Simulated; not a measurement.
# TaSi₂: a superstructure and its bands

TaSi₂ (space group P6₄22, No. 181), with a = 4.784 Å and c = 6.570 Å. The primitive cell is three times as large as that of a simpler lattice with three atoms a cell, if the elements that take turns on its sites are counted as one. Each dot is a state; its area is the share of a small-cell state that it holds at that k. Calculated with the r²SCAN functional (a plane-wave cutoff of 500 eV and 12 × 12 × 6 k-points). Zero is the Fermi level. Labels are those of the small cell's zone, taken as ideal.

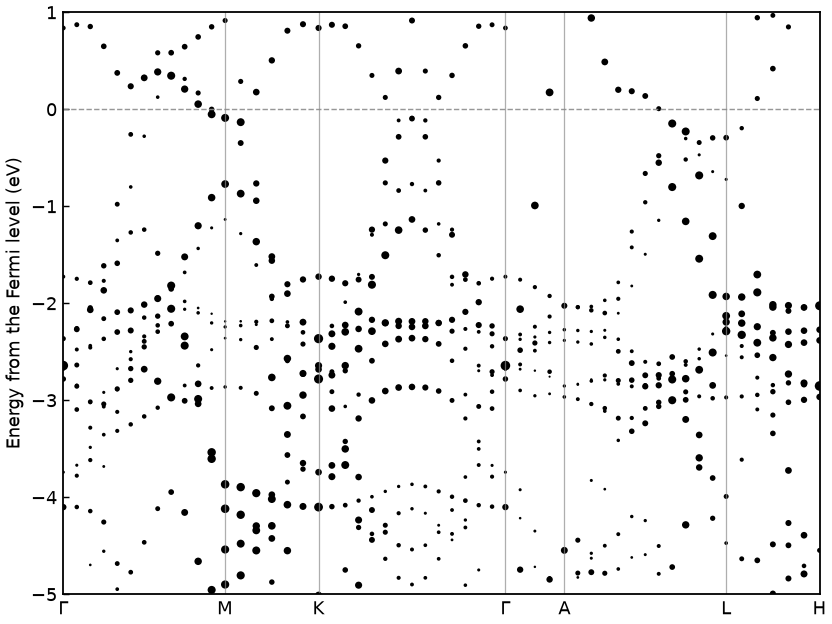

Levels that hold at least 0.8 of a state, those at one energy counted together, carry 3 % of the filled weight down to −5.0 eV, fragments under one half 64 %. So most of the filled weight in this range is shared among several levels. Deeper bands aren't counted, and may be mixed less or more.

The run has no spin–orbit coupling, which matters for Ta.

Cost of the run (SCF, states at listed k-points, bands and DOS, r2SCAN, TaSi2, 9 atoms, k-mesh 12×12×6, cutoff 500 eV, dense mesh 12×12×8): 50 s of wall time on 4 threads of Intel Xeon Platinum 8259CL at 2.50GHz (Skylake/Cascade Lake), shared host.
